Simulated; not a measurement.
**Geometry relaxation of YAl6Cu4 (part 1 of 2)**

The run: geometry relaxation of YAl6Cu4 (defect cell, 11 atoms in the cell). Method and program: DFT PBE, scalar-relativistic, plane waves, PAW, no spin polarisation.

The structure derives from a Materials Project entry. It belongs to a series of runs on one base structure; here: Y on a Al site beside a Al vacancy, charge +0, atoms relaxed. Figures and captions count atoms from 1; the log counts them from 0 in places.

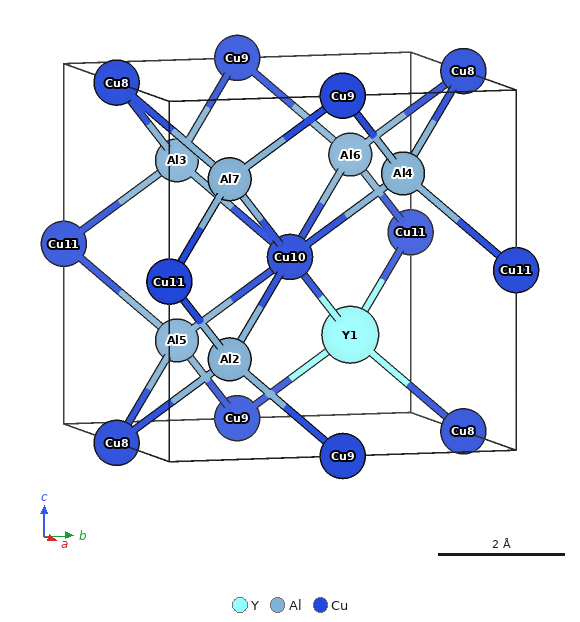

The structure as given in the input (ball-and-stick view of the cell of the calculation, seen slightly off an axis; atoms are numbered from 1 in the order of the input). An atom can appear more than once, as a periodic image.

Input
```yaml
crystal:
  lattice:
    - [0.0, 0.0, -5.7824626538]
    - [4.0892560504, -4.0892560504, 0.0]
    - [-4.0892560504, -4.0892560504, 0.0]
  atoms:
    - { symbol: "Y", position: [0.25, 0.75, 0.25] }
    - { symbol: Al, position: [0.75, 0.25, 0.25] }
    - { symbol: Al, position: [0.25, 0.25, 0.75] }
    - { symbol: Al, position: [0.75, 0.75, 0.75] }
    - { symbol: Al, position: [0.25, 0.25, 0.25] }
    - { symbol: Al, position: [0.25, 0.75, 0.75] }
    - { symbol: Al, position: [0.75, 0.25, 0.75] }
    - { symbol: Cu, position: [0.5, 0.0, 0.0] }
    - { symbol: Cu, position: [0.0, 0.5, 0.0] }
    - { symbol: Cu, position: [0.5, 0.5, 0.5] }
    - { symbol: Cu, position: [0.0, 0.0, 0.5] }
basis:
  ecutwfc: 420
  xc_grid: 2
kpoints:
  mp_grid: { grid: [4, 4, 4], shift: [0.5, 0.5, 0.5] }
hamiltonian:
  xc: pbe
scf:
  occupations: { method: gaussian, width: 0.1 }
output:
  forces: true
  stress: false
  eigenvalues: true
  write_density: true
  write_potential: true
  elf: true
  volumetric_format: npy
relax:
  adjacent_minimum: "off"
  f_tol: 0.02
  max_steps: 60
```

Hardware: 4 threads of Intel Xeon (Granite Rapids), 32 GiB of memory available, shared host.

Launch command:
```bash
dft run input.yaml --threads 4 --pin off --max-ram 10240MiB --backend cpu --events-out ev --progress --plain --runs-dir out
```

Log
```
Engine: dft, x86_64-unknown-linux-gnu
Pseudopotentials: kind: paw
Pseudopotential: Y, paw, valence charge 11, recommended cutoff 420 eV (normal), Y.paw
Pseudopotential: Al, paw, valence charge 3, recommended cutoff 420 eV (normal), Al.paw
Pseudopotential: Cu, paw, valence charge 19, recommended cutoff 420 eV (normal), Cu.paw
Functional definition: PBE
  parameter kappa = 0.804
  parameter beta = 0.06672455060314922
  exchange = pbe_x(kappa = kappa, mu = beta*pi^2/3)
  correlation = pbe_c(beta = beta)
Crystal: 11 atoms, lattice volume = 193.389 Å³
Basis set: ecut = 420 eV, 3791 PW (Γ), exchange–correlation on 80×80×80 points (8 copies of the dense FFT grid, shifted against one another)
Bands: 64, of which v1, the nominal top of the filled ones, is band 53 counted from 1 (52 counted from 0)
Symmetry: 8 space group operations
Space group: P-42m (ITA 111), of the structure as read, at distance tolerance 5.8e-5 Å
k-points: 6 of 64 (time reversal used)
Non-local potential: Y, projectors of the file, l = 0: 3, l = 1: 2, l = 2: 2, l = 3: 1
Non-local potential: Al, projectors of the file, l = 0: 2, l = 1: 2, l = 2: 1
Non-local potential: Cu, projectors of the file, l = 0: 3, l = 1: 2, l = 2: 3, l = 3: 1
PAW form: soft (Blöchl's): semilocal exchange-correlation on the pseudo side does not see the compensation charge
PAW one-centre angular grid: Y, 590 points (default); XC on 64 Gauss nodes
PAW one-centre angular grid: Al, 110 points (default); XC on 64 Gauss nodes
PAW one-centre angular grid: Cu, 590 points (default); XC on 64 Gauss nodes
Initial density: superposition of atomic densities (neutral atoms: chi_scale 0, normalization atom), corrected by the library's trained network
Initial wavefunctions: pseudopotential atomic-orbital guess
Functional: x = pbe(κ = 0.804, μ = 0.2195149727645171), c = pbe(β = 0.06672455060314922)
SCF iter   1: F=—  HF=-33573.406813 eV  |F-HF|=—  |Δ(HF+E_count)|=         —  Δρ=3.06e-3  dr2=5.12e-2  ethr=1.77e-3  ⟨swp⟩=6.8  Hψ=1579  notcnv=0  defer=3
preconditioner: auto → Kerker (q_TF=auto, 2.464 Å⁻¹)  [metal: Δε(μ)=0.032 eV  Ē_g=7.889 eV  σ=0.100 eV  W_gap=0.18  n_scr=56 (ndim 8)  ℏωp=22.5 eV  f_vac=0.000  D(μ)=8.96/eV (n_scr^D=80)]
SCF iter   2: F=—  HF=-33573.403741 eV  |F-HF|=—  |Δ(HF+E_count)|=   3.07e-3  Δρ=1.88e-3  dr2=2.51e-2  ethr=4.88e-5  ⟨swp⟩=2.0  Hψ=569  notcnv=0  defer=3
SCF iter   3: F=—  HF=-33573.400771 eV  |F-HF|=—  |Δ(HF+E_count)|=   2.97e-3  Δρ=2.39e-3  dr2=7.82e-3  ethr=2.39e-5  ⟨swp⟩=2.0  Hψ=536  notcnv=0  defer=3
SCF iter   4: F=—  HF=-33573.399302 eV  |F-HF|=—  |Δ(HF+E_count)|=   1.47e-3  Δρ=3.57e-4  dr2=4.09e-4  ethr=7.45e-6  ⟨swp⟩=2.0  Hψ=521  notcnv=0  defer=3
SCF iter   5: F=—  HF=-33573.399317 eV  |F-HF|=—  |Δ(HF+E_count)|=   1.59e-5  Δρ=1.61e-4  dr2=1.43e-4  ethr=3.89e-7  ⟨swp⟩=2.2  Hψ=427  notcnv=0  defer=3
SCF iter   6: F=—  HF=-33573.399314 eV  |F-HF|=—  |Δ(HF+E_count)|=   3.45e-6  Δρ=5.04e-5  dr2=1.18e-5  ethr=1.36e-7  ⟨swp⟩=2.0  Hψ=476  notcnv=0  defer=3
SCF iter   7: F=-33573.399315 eV  HF=-33573.399315 eV  |F-HF|=4.98e-8  |Δ(HF+E_count)|=   1.16e-6  Δρ=1.51e-5  dr2=8.52e-7  ethr=9.52e-9  ⟨swp⟩=14.3  Hψ=3367  notcnv=0
SCF 1 converged in 7 iterations: F = -33573.399315 eV  dr2 = 8.52e-7
  greatest PAW one-centre occupation: 1.000 electrons in one spin orbital (limit 2), on the Cu atom at site 9 (counted from 0), in its partial waves of l = 0
relax step   1: F+E_penalty+E_count = -33573.39931514 eV  Δ(F+E_penalty+E_count) = +0.000e0 eV  max|allowed force component| = 1.360e0 eV/Å  Δτ_max = 0.0000 Å  (7 SCF iters, dr2 threshold 1.00e-5 eV, accepted)
Initial density: handed on by an earlier stage of this run
Initial wavefunctions: those handed on with the density
iter 1 solved again at ethr=2.76e-4 eV; its pass at ethr=3.10e-3 eV (dr2=2.90e-1 eV) is discarded
SCF iter   1: F=—  HF=-33573.936803 eV  |F-HF|=—  |Δ(HF+E_count)|=         —  Δρ=1.64e-2  dr2=2.93e-1  ethr=2.76e-4  ⟨swp⟩=1.0  Hψ=1336  notcnv=0  defer=14
preconditioner: auto → Kerker (q_TF=auto, 2.464 Å⁻¹)  [metal: Δε(μ)=0.051 eV  Ē_g=7.846 eV  σ=0.100 eV  W_gap=0.28  n_scr=56 (ndim 8)  ℏωp=22.5 eV  f_vac=0.001  D(μ)=8.77/eV (n_scr^D=80)]
SCF iter   2: F=—  HF=-33573.841408 eV  |F-HF|=—  |Δ(HF+E_count)|=   9.54e-2  Δρ=8.13e-3  dr2=9.35e-2  ethr=2.76e-4  ⟨swp⟩=3.0  Hψ=688  notcnv=0  defer=14
SCF iter   3: F=—  HF=-33573.811002 eV  |F-HF|=—  |Δ(HF+E_count)|=   3.04e-2  Δρ=4.62e-3  dr2=2.90e-2  ethr=8.90e-5  ⟨swp⟩=2.0  Hψ=692  notcnv=0  defer=14
SCF iter   4: F=—  HF=-33573.804009 eV  |F-HF|=—  |Δ(HF+E_count)|=   6.99e-3  Δρ=8.84e-4  dr2=4.05e-3  ethr=2.76e-5  ⟨swp⟩=2.0  Hψ=516  notcnv=0  defer=21
SCF iter   5: F=—  HF=-33573.803415 eV  |F-HF|=—  |Δ(HF+E_count)|=   5.94e-4  Δρ=1.34e-4  dr2=1.13e-4  ethr=3.86e-6  ⟨swp⟩=1.7  Hψ=421  notcnv=0  defer=25
SCF iter   6: F=-33573.803402 eV  HF=-33573.803406 eV  |F-HF|=4.28e-6  |Δ(HF+E_count)|=   8.70e-6  Δρ=6.24e-5  dr2=1.34e-5  ethr=9.52e-8  ⟨swp⟩=13.7  Hψ=3138  notcnv=0
SCF 2 converged in 6 iterations: F = -33573.803402 eV  dr2 = 1.34e-5
  greatest PAW one-centre occupation: 1.000 electrons in one spin orbital (limit 2), on the Cu atom at site 10 (counted from 0), in its partial waves of l = 0
relax step   2: F+E_penalty+E_count = -33573.80340179 eV  Δ(F+E_penalty+E_count) = -4.041e-1 eV  max|allowed force component| = 5.122e-1 eV/Å  Δτ_max = 0.0951 Å  (6 SCF iters, dr2 threshold 1.00e-4 eV, accepted)
SCF iter   1: F=—  HF=-33573.911295 eV  |F-HF|=—  |Δ(HF+E_count)|=         —  Δρ=9.54e-3  dr2=9.96e-2  ethr=9.72e-4  ⟨swp⟩=3.5  Hψ=826  notcnv=0  defer=25
preconditioner: auto → Kerker (q_TF=auto, 2.464 Å⁻¹)  [metal: Δε(μ)=0.063 eV  Ē_g=7.872 eV  σ=0.100 eV  W_gap=0.34  n_scr=56 (ndim 8)  ℏωp=22.5 eV  f_vac=0.001  D(μ)=7.91/eV (n_scr^D=80)]
SCF iter   2: F=—  HF=-33573.877128 eV  |F-HF|=—  |Δ(HF+E_count)|=   3.42e-2  Δρ=5.01e-3  dr2=3.46e-2  ethr=9.49e-5  ⟨swp⟩=1.0  Hψ=444  notcnv=0  defer=25
SCF iter   3: F=—  HF=-33573.865039 eV  |F-HF|=—  |Δ(HF+E_count)|=   1.21e-2  Δρ=2.39e-3  dr2=8.23e-3  ethr=3.30e-5  ⟨swp⟩=2.0  Hψ=673  notcnv=0  defer=25
SCF iter   4: F=—  HF=-33573.863539 eV  |F-HF|=—  |Δ(HF+E_count)|=   1.50e-3  Δρ=6.07e-4  dr2=1.68e-3  ethr=7.83e-6  ⟨swp⟩=2.0  Hψ=504  notcnv=0  defer=25
SCF iter   5: F=—  HF=-33573.863278 eV  |F-HF|=—  |Δ(HF+E_count)|=   2.61e-4  Δρ=1.18e-4  dr2=1.03e-4  ethr=1.60e-6  ⟨swp⟩=2.0  Hψ=396  notcnv=0  defer=25
SCF iter   6: F=-33573.863259 eV  HF=-33573.863260 eV  |F-HF|=1.47e-6  |Δ(HF+E_count)|=   1.77e-5  Δρ=3.69e-5  dr2=7.35e-6  ethr=1.56e-8  ⟨swp⟩=14.7  Hψ=3200  notcnv=0
SCF 3 converged in 6 iterations: F = -33573.863259 eV  dr2 = 7.35e-6
  greatest PAW one-centre occupation: 1.000 electrons in one spin orbital (limit 2), on the Cu atom at site 7 (counted from 0), in its partial waves of l = 0
relax step   3: F+E_penalty+E_count = -33573.86325876 eV  Δ(F+E_penalty+E_count) = -5.986e-2 eV  max|allowed force component| = 3.014e-2 eV/Å  Δτ_max = 0.0561 Å  (6 SCF iters, dr2 threshold 1.64e-5 eV, accepted)
SCF iter   1: F=—  HF=-33573.863226 eV  |F-HF|=—  |Δ(HF+E_count)|=         —  Δρ=4.50e-4  dr2=2.36e-4  ethr=2.39e-6  ⟨swp⟩=2.0  Hψ=691  notcnv=0  defer=2
preconditioner: auto → Kerker (q_TF=auto, 2.464 Å⁻¹)  [metal: Δε(μ)=0.063 eV  Ē_g=7.881 eV  σ=0.100 eV  W_gap=0.34  n_scr=56 (ndim 8)  ℏωp=22.5 eV  f_vac=0.001  D(μ)=7.95/eV (n_scr^D=80)]
SCF iter   2: F=—  HF=-33573.863141 eV  |F-HF|=—  |Δ(HF+E_count)|=   8.49e-5  Δρ=2.46e-4  dr2=8.45e-5  ethr=2.25e-7  ⟨swp⟩=1.0  Hψ=444  notcnv=0  defer=2
SCF iter   3: F=—  HF=-33573.863464 eV  |F-HF|=—  |Δ(HF+E_count)|=   3.23e-4  Δρ=7.11e-5  dr2=1.12e-5  ethr=8.05e-8  ⟨swp⟩=2.0  Hψ=651  notcnv=0  defer=2
SCF iter   4: F=—  HF=-33573.863462 eV  |F-HF|=—  |Δ(HF+E_count)|=   1.50e-6  Δρ=3.30e-5  dr2=4.69e-6  ethr=1.07e-8  ⟨swp⟩=2.0  Hψ=497  notcnv=0  defer=2
SCF iter   5: F=—  HF=-33573.863462 eV  |F-HF|=—  |Δ(HF+E_count)|=   5.62e-7  Δρ=1.25e-5  dr2=8.73e-7  ethr=4.47e-9  ⟨swp⟩=2.2  Hψ=439  notcnv=0  defer=2
SCF iter   6: F=-33573.863462 eV  HF=-33573.863462 eV  |F-HF|=2.85e-8  |Δ(HF+E_count)|=   7.36e-8  Δρ=3.55e-6  dr2=8.73e-8  ethr=9.52e-11  ⟨swp⟩=11.3  Hψ=2620  notcnv=0
SCF 4 converged in 6 iterations: F = -33573.863462 eV  dr2 = 8.73e-8
relax step   4: F+E_penalty+E_count = -33573.86346180 eV  Δ(F+E_penalty+E_count) = -2.030e-4 eV  max|allowed force component| = 6.248e-3 eV/Å  Δτ_max = 0.0028 Å  (6 SCF iters, accepted)
```

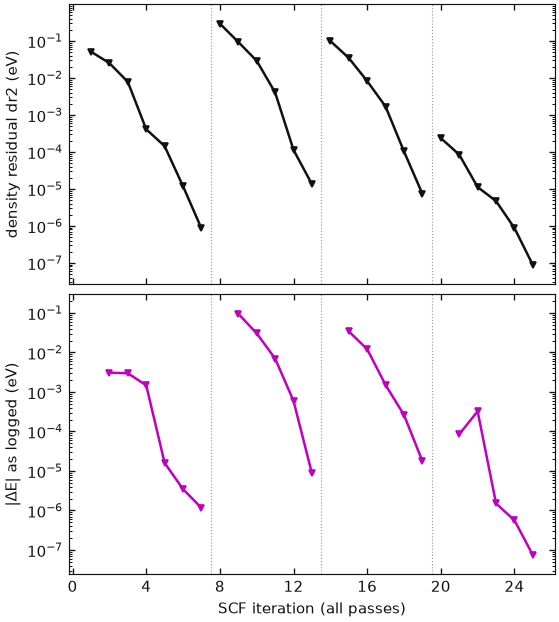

Convergence of the self-consistent field: density residual dr2 and size of the energy change against the SCF iteration. The dotted lines part the SCF passes of the relaxation: geometry steps, rejected trials and re-solves on a re-selected basis. The passes take 7, 6, 6 and 6 iterations.

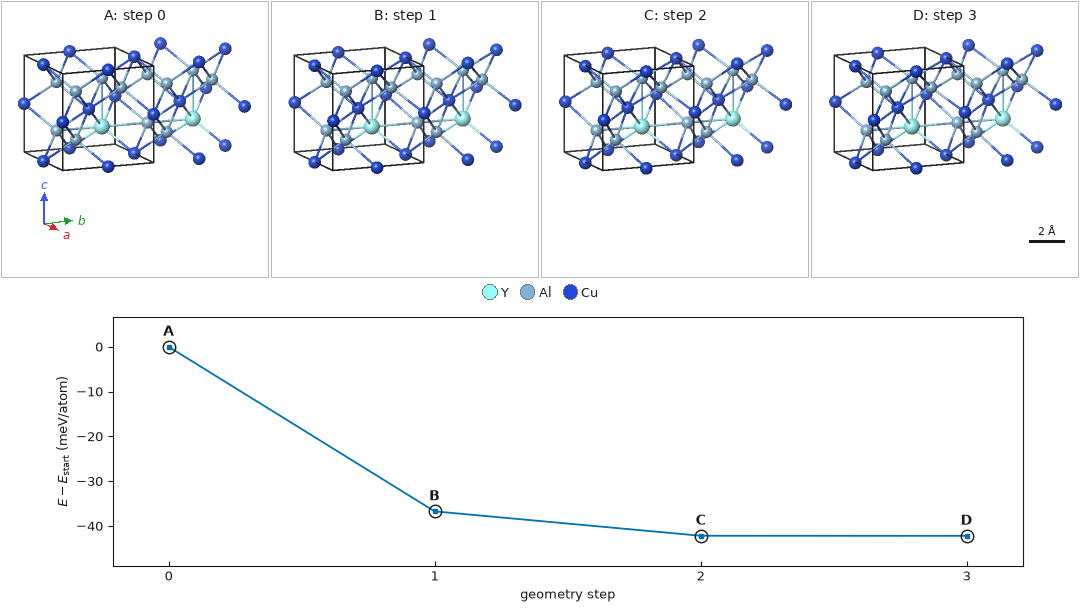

Frames of the relaxation (ball-and-stick view of the cell of the calculation, repeated 1 × 2 × 1, seen slightly off an axis) above the curves, on which the letters mark them (the first geometry is step 0 here and step 1 in the log).

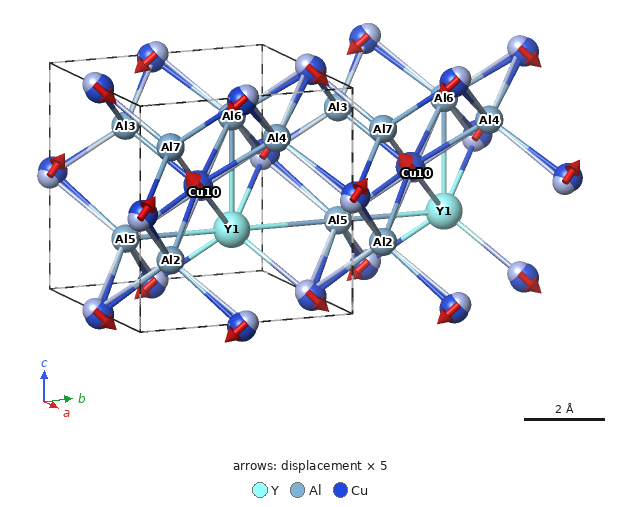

Start (faint) and end (solid) with the displacements as red arrows, magnified 5 times (ball-and-stick view of the cell of the calculation, repeated 1 × 2 × 1, seen slightly off an axis). Over 3 geometry steps the energy falls by 42.2 meV per atom. Largest force component: 1.4 eV/Å at the start, 0.0062 eV/Å at the end. The largest moves, 0.15 Å, are those of Cu8, Cu9, Cu10 and Cu11. Y and Al stay in place. The lattice vectors keep their values. Distances before and after: Y1–Cu10 2.504 → 2.646 Å, Al7–Cu10 2.504 → 2.363 Å, Al3–Cu10 2.504 → 2.415 Å, Al5–Cu10 2.504 → 2.533 Å. Among the angles that change: Cu8–Al2–Cu9 109.5° → 102.9°, Cu8–Al5–Cu11 109.5° → 115.9°, Cu8–Al3–Cu10 109.5° → 103.9°. (Atoms are counted from 1 in the order of the input.)

```
SCF converged after 6 iterations
Free energy (F): -33573.863462 eV
Harris-Foulkes:  -33573.863462 eV  (|F-HF|=2.85e-8)
Internal energy: -33573.823673 eV  (E = F + TS)
E sigma→0 (E₀):  -33573.843567 eV
Entropy (-TS):   -0.039789 eV (-3.617 meV/atom)
Fermi energy:    9.214449 eV
--- Per-component energies (eV) ---
  E_band       = -2113.138486
  E_kinetic    = 1651.005049
  E_local      = -24198.800605  (includes V_loc(G=0)·N_el)
  E_nonlocal   = 1644.477946
  E_hartree    = 10737.062518
  E_xc         = -775.478171
  E_vxc        = -842.388022  (∫ρ·V_xc dr)
  E_paw        = -12258.750825  (= ΣΔE_a)
  E_vpaw       = -1841.545606  (= ΣTr[D̂ρ^β])
  E_aug_tail   = 0.001142  (compensation charges beyond the density's cutoff)
  E_ewald      = -10373.340728
  E_smearing   = -0.039789  (= −TS)
  E_closure    = -0.000000  (closes the sum)
  Σ components = -33573.863462   (vs F -33573.863462, Δ=0.00e0)
```

Time and hardware: the PBE relaxation behind this (11 atoms in its input) needed 4.8 s of wall time on 4 threads of Intel Xeon 6975P-C (Granite Rapids). The machine was shared, so the time is rough. The program was a development build.
